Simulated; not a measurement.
# ε₂ of CsPbBr₃: PBE, r²SCAN and LDA compared

CsPbBr₃, cubic, space group Pm3̄m (No. 221), a = 5.870 Å. The same cell was run with PBE, r²SCAN and LDA on 4 × 4 × 4 k-points, for independent particles. The plot shows ε₂.

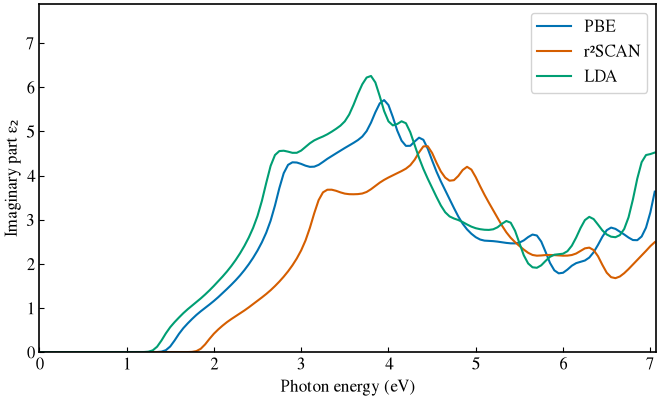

| functional | smallest vertical gap (eV) | ε∞ |
| --- | --- | --- |
| PBE | 1.52 | 5.13 |
| r²SCAN | 1.89 | 4.49 |
| LDA | 1.38 | 5.48 |

r²SCAN opens the widest vertical gap, 1.89 eV, 0.51 eV more than LDA, and has the lowest ε∞. Small bumps can be left over from the k-mesh. The attraction between electron and hole is left out; it would move strength to lower energies. Local fields are left out. These functionals as a rule give too small a gap, while the missing spin–orbit coupling, sizeable for Pb, as a rule widens it.

As a pure bulk crystal this form is stable only at raised temperature.

Values given without a source come from calculations.

Wall times of the underlying runs (SCF and optical response, CsPbBr3, 5 atoms, k-mesh 4×4×4, dense mesh 4×4×4), all on 4 threads of Arm Neoverse V1, shared host:

| level | cutoff | wall time |
| --- | --- | --- |
| PBE | 420 eV | 24 s |
| LDA | 420 eV | 24 s |
| r2SCAN | 500 eV | 43 s |
